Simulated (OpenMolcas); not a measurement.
# Fe³⁺ among point charges: CASSCF levels and susceptibility

Aim: the splitting of the states of Fe³⁺ in the field of 6 point charges, its lowest levels with spin-orbit coupling and its magnetic susceptibility.

Method: state-averaged CASSCF, spin-orbit coupling by RASSI with atomic mean-field integrals. Code: OpenMolcas 26.06.

1 further run of the same task is left out (it didn't finish).

## (1) The system

- Species: Fe³⁺ (iron, Z = 26, 23 electrons)
- Basis: ANO-RCC-VDZP [5s4p2d1f], 34 functions
- Scalar Hamiltonian: DKH2, point nucleus
- Inactive shells: 1s 2s 2p 3s 3p
- Active space: 5 electrons in 5 orbitals (3d)
- Some configurations of this space: 3d5
- Orbitals: optimised for each spin and parity, averaged over all roots

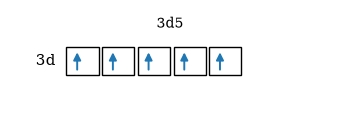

Outer shells as boxes.

The ion sits among 6 point charges of -2.2 e arranged as a trigonal prism (D3h), 1.8 Å from the ion, with a polar angle of 50.1° against the regular 49.1°. The active orbitals were held to one l.

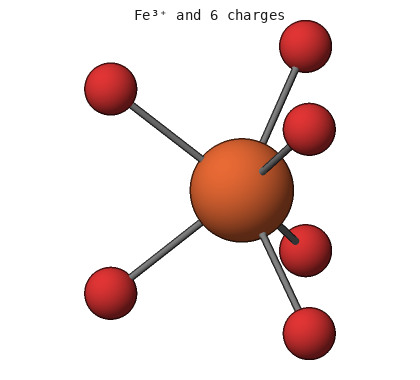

The ion and the point charges (red).

The work runs as a chain of OpenMolcas steps in one folder; each step below is one input file. Labels, J, g values, rates, χT and fits are worked out afterwards by a script from the matrices that RASSI stores.

## (2) One- and two-electron integrals

Input file a.inp:

```
&GATEWAY
Coord
1

Fe 0.0 0.0 0.0
Basis=ANO-RCC-VDZP
Group=NoSym
NoMove
AngMom=0.0 0.0 0.0
AMFI
XField
6 Angstrom 0
1.380534 0.000000 1.155043 -2.200000
-0.690267 1.195578 1.155043 -2.200000
-0.690267 -1.195578 1.155043 -2.200000
1.380534 0.000000 -1.155043 -2.200000
-0.690267 1.195578 -1.155043 -2.200000
-0.690267 -1.195578 -1.155043 -2.200000
&SEWARD
```

Run with:

```console
$ OMP_NUM_THREADS=1 MOLCAS_MEM=1689 MOLCAS_PROJECT=a pymolcas a.inp > a.log
```

Log:

```text
Basis set label: FE.ANO-RCC...5S4P2D1F.

      Electronic valence basis set:
      ------------------
      Associated Effective Charge  26.000000 au
      Associated Actual Charge     26.000000 au
      Nuclear Model: Point charge

      Shell  nPrim  nBasis  Cartesian Spherical Contaminant
         s      21       5        X
         p      15       4        X
         d      10       2                 X
         f       6       1                 X
                  Relativistic Douglas-Kroll-Hess integrals:
                    - DKH order of Hamiltonian: 2
                    - DKH order of Properties : 0
                  Atomic mean-field integrals
```

## (3) Reference wave functions, sextets, 1 root

Input file a.inp:

```
&RASSCF
FileOrb=start.orb
Symmetry=1
Spin=6
nActEl=5 0 0
Inactive=9
Ras2=5
CIRoot=1 1 1
SDav=1
CIMx=300
Iter=120 100
PrWF=0.3
OrbListing=Nothing
MaxOrb=0
SupSym
1
10 10 11 12 13 14 23 24 25 26 27
>>> COPY $Project.JobIph JOB001
```

Run with:

```console
$ OMP_NUM_THREADS=1 MOLCAS_MEM=1689 MOLCAS_PROJECT=a pymolcas a.inp > a.log
```

start.orb holds the contracted functions of the basis, ordered by shell, or the orbitals of the step before.

Log, cut to the lines that bear on the results:

```text
[...]
      Number of active orbitals                  5
[...]
      Spin quantum number                      2.5
[...]
      Active orbitals                            5
[...]
      Number of CSFs                             1
      Number of root(s) required                 1
[...]
      Convergence after  9 iterations
[...]
      Natural orbitals and occupation numbers for root  1
      sym 1:   1.000000   1.000000   1.000000   1.000000   1.000000
::    RASSCF root number  1 Total energy:  -1281.12472206
```

## (4) Reference wave functions, quartets, 24 roots

Input file a.inp:

```
&RASSCF
FileOrb=start.orb
Symmetry=1
Spin=4
nActEl=5 0 0
Inactive=9
Ras2=5
CIRoot=24 24 1
SDav=24
CIMx=300
Iter=120 100
PrWF=0.3
OrbListing=Nothing
MaxOrb=0
SupSym
1
10 10 11 12 13 14 23 24 25 26 27
>>> COPY $Project.JobIph JOB002
```

Log, cut to the lines that bear on the results:

```text
[...]
      Number of active orbitals                  5
[...]
      Spin quantum number                      1.5
[...]
      Active orbitals                            5
[...]
      Number of CSFs                            24
      Number of root(s) required                24
[...]
      Convergence after  7 iterations
[...]
      Natural orbitals and occupation numbers for root  1
      sym 1:   1.158549   0.841451   1.679988   0.325198   0.994814
      Natural orbitals and occupation numbers for root  2
      sym 1:   1.158550   0.325199   1.679987   0.841450   0.994814
      Natural orbitals and occupation numbers for root  3
      sym 1:   1.243426   0.756574   1.000000   0.756575   1.243425
::    RASSCF root number  1 Total energy:  -1280.96487399
::    RASSCF root number  2 Total energy:  -1280.96487398
::    RASSCF root number  3 Total energy:  -1280.96292647
[...]
::    RASSCF root number 21 Total energy:  -1280.83194661
::    RASSCF root number 22 Total energy:  -1280.83194661
::    RASSCF root number 23 Total energy:  -1280.83150601
::    RASSCF root number 24 Total energy:  -1280.83150600
```

## (5) CASSCF: doublets, 75 roots

Input file a.inp:

```
&RASSCF
FileOrb=start.orb
Symmetry=1
Spin=2
nActEl=5 0 0
Inactive=9
Ras2=5
CIRoot=75 75 1
SDav=75
CIMx=300
Iter=120 100
PrWF=0.3
OrbListing=Nothing
MaxOrb=0
SupSym
1
10 10 11 12 13 14 23 24 25 26 27
>>> COPY $Project.JobIph JOB003
```

Log, cut to the lines that bear on the results:

```text
[...]
      Number of active orbitals                  5
[...]
      Spin quantum number                      0.5
[...]
      Active orbitals                            5
[...]
      Number of CSFs                            75
      Number of root(s) required                75
[...]
      Convergence after  7 iterations
[...]
      Natural orbitals and occupation numbers for root  1
      sym 1:   1.600120   0.370794   1.683048   0.370794   0.975244
      Natural orbitals and occupation numbers for root  2
      sym 1:   0.975244   0.370794   1.683048   0.370794   1.600120
      Natural orbitals and occupation numbers for root  3
      sym 1:   1.174745   0.663662   1.323186   0.663662   1.174745
::    RASSCF root number  1 Total energy:  -1280.89703173
::    RASSCF root number  2 Total energy:  -1280.89703172
::    RASSCF root number  3 Total energy:  -1280.89256800
[...]
::    RASSCF root number 27 Total energy:  -1280.83464589
::    RASSCF root number 28 Total energy:  -1280.83405943
::    RASSCF root number 29 Total energy:  -1280.83405942
::    RASSCF root number 30 Total energy:  -1280.83230454
```

## (6) State interaction with spin-orbit coupling

Input file a.inp:

```
&RASSI
NrOfJobIphs=3 1 24 75
1
1 2 3 4 5 6 7 8 9 10 11 12 13 14 15 16 17 18 19 20 21 22 23 24
1 2 3 4 5 6 7 8 9 10 11 12 13 14 15 16 17 18 19 20 21 22 23 24 25 26 27
28 29 30 31 32 33 34 35 36 37 38 39 40 41 42 43 44 45 46 47 48 49 50 51
52 53 54 55 56 57 58 59 60 61 62 63 64 65 66 67 68 69 70 71 72 73 74 75
IphNames
JOB001
JOB002
JOB003
EJob
SpinOrbit
DIPRint=1.0
SOCoupling=1000.0
Subsets=2
Property=9
'ANGMOM' 1 'ANGMOM' 2 'ANGMOM' 3 'MLTPL  1' 1 'MLTPL  1' 2 'MLTPL  1' 3
'AMFI' 1 'AMFI' 2 'AMFI' 3
SOProperty=3
'ANGMOM' 1 'ANGMOM' 2 'ANGMOM' 3
```

Log:

```text
SPIN-FREE ENERGIES:
  (Shifted by EMIN (a.u.) =      -1281.1247220633)

 SF State       Relative EMIN(au)   Rel lowest level(eV)    D:o, cm**(-1)      L_eff

     1             0.0000000000        0.0000000000              0.0000         0.0
     2             0.1598480772        4.3496877692          35082.5978         3.5
     3             0.1598480852        4.3496879878          35082.5996         3.5
     4             0.1617955957        4.4026824474          35510.0287         3.9
     5             0.1617955957        4.4026824474          35510.0287         3.9
     6             0.1681689440        4.5761100910          36908.8170         4.0
     7             0.1681689440        4.5761100910          36908.8170         4.0
     8             0.1685211223        4.5856933496          36986.1112         4.0
     9             0.1685211240        4.5856933971          36986.1116         4.0
    10             0.1694923467        4.6121217130          37199.2703         4.0
    11             0.1923982847        5.2354240373          42226.5426         2.3
    12             0.1923982870        5.2354241019          42226.5431         2.3
    13             0.1945563819        5.2941488547          42700.1902         1.0
    14             0.2086013416        5.6763316784          45782.7026         2.1
    15             0.2086013441        5.6763317450          45782.7031         2.1
    16             0.2092605841        5.6942705809          45927.3896         2.0
    17             0.2164644899        5.8902988425          47508.4641         1.9
    18             0.2164645023        5.8902991806          47508.4668         1.9
    26             0.2276903361        6.1957696797          49972.2526         5.5
    27             0.2276903415        6.1957698263          49972.2538         5.5
    28             0.2321540605        6.3172338092          50951.9269         5.8
    29             0.2321540605        6.3172338092          50951.9269         5.8
    30             0.2349024151        6.3920203461          51555.1209         5.9
    31             0.2349024207        6.3920204988          51555.1222         5.9
    32             0.2375861243        6.4650477960          52144.1271         5.9
    33             0.2375861243        6.4650477960          52144.1271         5.9
    34             0.2382069436        6.4819411484          52280.3811         5.9
    35             0.2398035592        6.5253872714          52630.7977         6.0
    36             0.2398035592        6.5253872714          52630.7977         6.0
    37             0.2418901938        6.5821674930          53088.7611         6.0
    38             0.2418901938        6.5821674930          53088.7611         6.0
    39             0.2615878986        7.1181693457          57411.9076         3.4
    40             0.2615879041        7.1181694948          57411.9088         3.4
    41             0.2620074568        7.1295861063          57503.9900         2.6
    42             0.2620074568        7.1295861063          57503.9900         2.6
    43             0.2664510671        7.2505029035          58479.2497         3.6
    44             0.2664510671        7.2505029035          58479.2497         3.6
    45             0.2737980155        7.4504235520          60091.7185         2.0
    46             0.2758747960        7.5069356286          60547.5191         3.7
    47             0.2758748041        7.5069358506          60547.5209         3.7
Eigenvalues of complex Hamiltonian:
   -----------------------------------
  (Shifted by EMIN (a.u.) =      -1281.1247220633)

 SO State       Relative EMIN(au)   Rel lowest level(eV)    D:o, cm**(-1)     J-value

     1            -0.0001334115        0.0000000000              0.0000         1.2
     2            -0.0001334115        0.0000000000              0.0000         1.2
     3            -0.0001310252        0.0000649352              0.5237         2.1
     4            -0.0001310252        0.0000649352              0.5237         2.1
     5            -0.0001298364        0.0000972828              0.7846         2.5
     6            -0.0001298364        0.0000972828              0.7846         2.5
     7             0.1591334069        4.3338709124          34955.0263         3.4
     8             0.1591334069        4.3338709124          34955.0263         3.4
     9             0.1595108453        4.3441415333          35037.8644         3.7
    10             0.1595108453        4.3441415333          35037.8644         3.7
    11             0.1598237082        4.3526549656          35106.5299         3.7
    12             0.1598237082        4.3526549656          35106.5299         3.7
    13             0.1601321479        4.3610480389          35174.2246         3.6
    14             0.1601321479        4.3610480389          35174.2246         3.6
    15             0.1611661364        4.3891842987          35401.1588         2.9
    16             0.1611661364        4.3891842987          35401.1588         2.9
    17             0.1614483219        4.3968629568          35463.0914         3.1
    18             0.1614483219        4.3968629568          35463.0914         3.1
    19             0.1617510653        4.4051010245          35529.5359         3.1
    20             0.1617510653        4.4051010245          35529.5359         3.1
    21             0.1620995284        4.4145831901          35606.0147         3.0
    22             0.1620995284        4.4145831901          35606.0147         3.0
    23             0.1679860157        4.5747626688          36897.9493         2.1
    24             0.1679860157        4.5747626688          36897.9493         2.1
    25             0.1680493277        4.5764854775          36911.8447         1.9
    26             0.1680493277        4.5764854775          36911.8447         1.9
    27             0.1680499679        4.5765028981          36911.9852         3.6
    28             0.1680499679        4.5765028981          36911.9852         3.6
    29             0.1681022750        4.5779262466          36923.4653         2.6
    30             0.1681022750        4.5779262466          36923.4653         2.6
    31             0.1681096016        4.5781256120          36925.0733         2.4
    32             0.1681096016        4.5781256120          36925.0733         2.4
    33             0.1682683309        4.5824448560          36959.9103         4.0
    34             0.1682683309        4.5824448560          36959.9103         4.0
    35             0.1684811888        4.5882370154          37006.6272         4.0
    36             0.1684811888        4.5882370154          37006.6272         4.0
    37             0.1686963987        4.5940931762          37053.8604         3.7
    38             0.1686963987        4.5940931762          37053.8604         3.7
    39             0.1693303225        4.6113431217          37192.9906         4.4
    40             0.1693303225        4.6113431217          37192.9906         4.4
    41             0.1693725379        4.6124918593          37202.2558         4.2
Weights of the five most important spin-orbit-free states for each spin-orbit state.

 SO State  Total energy (au)           Spin-free states, spin, and weights
 -------------------------------------------------------------------------------------------------------
    1        -0.000133       1 2.5  0.9993   17 1.5  0.0001   18 1.5  0.0001    2 1.5  0.0001    3 1.5  0.0001
    2        -0.000133       1 2.5  0.9993   17 1.5  0.0001   18 1.5  0.0001    2 1.5  0.0001    3 1.5  0.0001
    3        -0.000131       1 2.5  0.9993   13 1.5  0.0003   17 1.5  0.0001   18 1.5  0.0001    2 1.5  0.0001
    4        -0.000131       1 2.5  0.9993   13 1.5  0.0003   17 1.5  0.0001   18 1.5  0.0001    3 1.5  0.0001
    5        -0.000130       1 2.5  0.9993   13 1.5  0.0004   18 1.5  0.0001   17 1.5  0.0001    2 1.5  0.0000
    6        -0.000130       1 2.5  0.9993   13 1.5  0.0004   17 1.5  0.0001   18 1.5  0.0001    2 1.5  0.0000
    7         0.159133       2 1.5  0.4965    3 1.5  0.4965   11 1.5  0.0010   12 1.5  0.0010    4 1.5  0.0006
    8         0.159133       2 1.5  0.4965    3 1.5  0.4965   11 1.5  0.0010   12 1.5  0.0010    5 1.5  0.0006
    9         0.159511       2 1.5  0.4980    3 1.5  0.4979    5 1.5  0.0005    4 1.5  0.0005   14 1.5  0.0004
   10         0.159511       2 1.5  0.4980    3 1.5  0.4979    4 1.5  0.0005    5 1.5  0.0005   14 1.5  0.0004
   11         0.159824       3 1.5  0.4987    2 1.5  0.4986   41 0.5  0.0004   42 0.5  0.0004   14 1.5  0.0003
   12         0.159824       3 1.5  0.4987    2 1.5  0.4986   41 0.5  0.0004   42 0.5  0.0004   14 1.5  0.0003
```

Time for these steps: 22 s (1 thread of Arm Neoverse V2, shared host).

Spin-free states, with their symmetry labels:

```csv
state,degeneracy,E (cm-1),free-ion L (%)
6A1,1,0,S (100)
4E,2,35083,G (74)
quartet,2,35510,G (94)
4E,2,36909,G (100)
4E,2,36986,G (98)
4A1,1,37199,G (100)
4E,2,42227,D (47)
4A2,1,42700,P (100)
4E,2,45783,D (96)
4A1,1,45927,D (100)
4E,2,47508,P (46)
2E,2,49972,I (73)
doublet,2,50952,I (87)
2E,2,51555,I (91)
2E,2,52144,I (95)
2A1,1,52280,I (97)
2E,2,52631,I (99)
doublet,2,53089,I (100)
2E,2,57412,D (57)
2E,2,57504,D (65)
doublet,2,58479,F (67)
2A1,1,60092,D (99)
2E,2,60548,F (43)
2A2,1,60793,F (100)
```

With spin-orbit coupling:

```csv
E (cm-1),Degeneracy,Label,2S+1,g
0.0,2,E1/2,6,0.00 0.00 10.01
0.5,2,E3/2,6,0.00 0.00 6.01
0.8,2,E1/2,6,2.00 6.01 6.01
34955,2,E1/2,4,0.00 0.00 8.00
35038,2,E3/2,4,0.00 0.00 4.00
35107,2,E1/2,4,0.04 0.73 0.73
35174,2,E1/2,4,0.72 0.72 3.96
35401,2,E3/2,4,0.00 0.00 12.00
35463,2,E1/2,4,0.00 0.00 7.99
35530,2,E1/2,4,0.00 0.00 3.99
35606,2,E3/2,4,
36898,2,E1/2,4,0.00 0.00 2.02
36912,2,E1/2,4,0.00 0.00 14.00
36912,2,E1/2,4,0.00 0.00 9.34
36923,2,E1/2,4,0.00 0.00 6.67
36925,2,E3/2,4,0.00 0.00 10.01
36960,2,E1/2,4,0.00 0.00 5.99
37007,2,E3/2,4,0.00 0.00 2.01
37054,2,E1/2,4,0.02 0.02 1.99
37193,2,E1/2,4,1.99 3.97 3.97
37202,2,E3/2,4,0.00 0.00 6.00
41775,2,E1/2,4,0.00 0.00 7.99
41939,2,E3/2,4,0.00 0.00 4.25
42109,2,E1/2,4,0.97 2.12 2.12
```

The table of states holds 24 of 58 computed; the rest, higher up, is left out. Labels of spin-orbit levels are those of the rotation subgroup (D3 for D3h). Principal g values are given for doublets only; a zero marks a field direction without first-order Zeeman splitting.

Powder χT (cm³ K/mol): 4.37 at 2 K, 4.38 at 5 K, 4.39 at 10 K, 4.39 at 20 K, 4.39 at 50 K, 4.39 at 100 K, 4.39 at 150 K, 4.39 at 200 K, 4.39 at 250 K, 4.39 at 300 K.

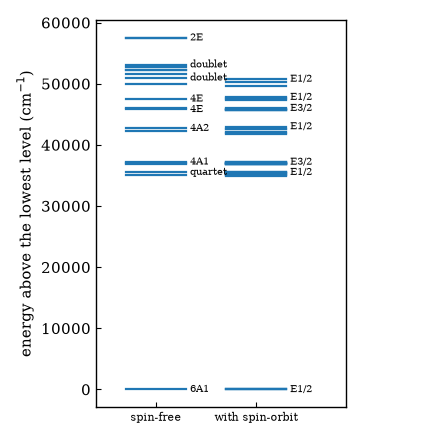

The states in the field without (left) and with (right) spin-orbit coupling.

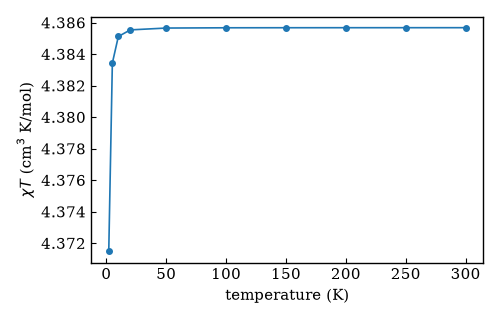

χT against temperature.

Orbitals of the lowest block (energies include the constant potential of the surroundings):

```csv
shell,space,energy (hartree),mean occupation,⟨r²⟩ (bohr²)
1s,inactive,-261.1433,2.000,0.00455
2s,inactive,-29.9292,2.000,0.0831
2p,inactive,-24.9975,6.000,0.0677
3s,inactive,-1.7274,2.000,0.752
3p,inactive,-0.2274,6.000,0.848
3d,RAS2,,5.000,1.20
```

## (7) What came out

| quantity | value |
| --- | --- |
| method | CASSCF |
| spin-free ground state | 6A1, 1-fold in its orbital part |
| lowest level | 2-fold E1/2, g = 0.00, 0.00, 10.01 |
| next level | 0.5 cm⁻¹ |
| χT at 300 K | 4.39 cm³ K/mol |
| effective moment at 300 K | 5.92 μB |

What this shows: The spin-free ground state (6A1) comes to 100 % from free-ion S terms and keeps the highest spin of the shell. χT at 300 K is 4.39, against 4.39 cm³ K/mol for the spin alone, as a half-filled shell (L = 0) has no orbital moment. An active space of the d shell alone favours high spin; real ions in strong fields can be low spin. The field of point charges can differ much from that of real complexes. With metal d orbitals alone active, the gaps between spin states are rough; where two lie within a few thousand cm-1, their order is open. Point charges carry no covalency, so the field is a model and not that of real ligands.
